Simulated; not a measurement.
# Which transitions make the dielectric constant of KTaO₃?

KTaO₃ in the cubic space group Pm3̄m, a = 3.984 Å. The run used PBEsol, from independent transitions between the bands, on a mesh of 8 × 8 × 8 k-points with the bands interpolated in between, with Gaussian lines of 0.17 eV full width.

All transitions between bands add to the electrons' share of the dielectric constant, ε∞, each weighted by the inverse of its energy.

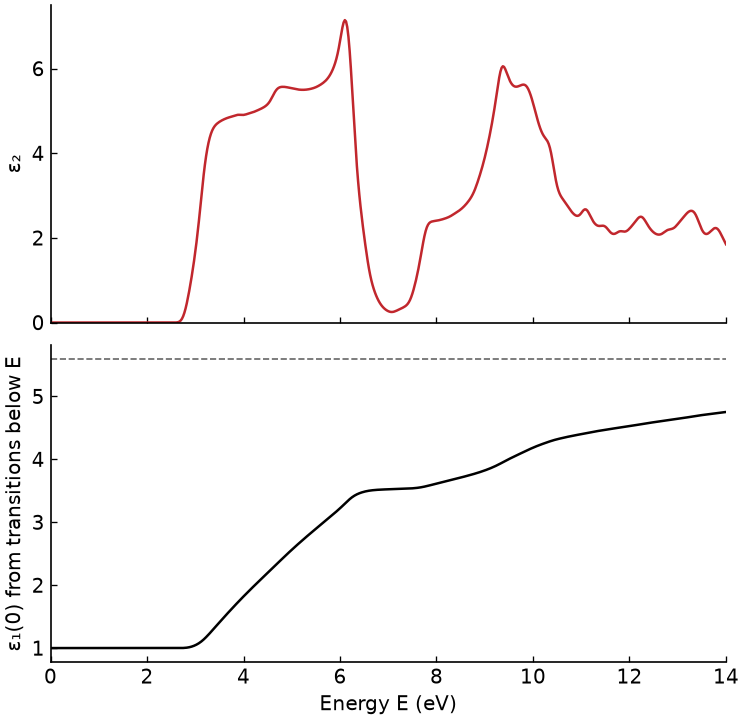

The lower curve adds up the transitions by ε₁(0) = 1 + (2/π) ∫ ε₂(E)/E dE, from zero to the energy on the axis. The dashed line marks where the run's own curve of ε₁ starts, 5.59. Half of what exceeds 1 is reached at 6.1 eV; transitions above 8 eV add 1.97. The integral ends at 4.75; the missing 0.84 belongs to transitions beyond the plot. Weighted with E instead of 1/E, the same integral counts electrons: up to 14 eV it comes to 8.6 electrons for each KTaO₃.

Without local fields ε∞ as a rule comes out larger than with them. Excitons are missing, so measured absorption is stronger near its onset. Since PBEsol tends to underestimate gaps, a measured ε∞ is probably lower. Spin–orbit coupling, sizeable for Ta, isn't included.

Values given without a source come from calculations.

Cost of the run (SCF, optical response and bands, PBEsol, KTaO3, 5 atoms, k-mesh 6×6×6, cutoff 420 eV, dense mesh 8×8×8): 27 s of wall time on 4 threads of AMD EPYC (Zen 3), shared host.
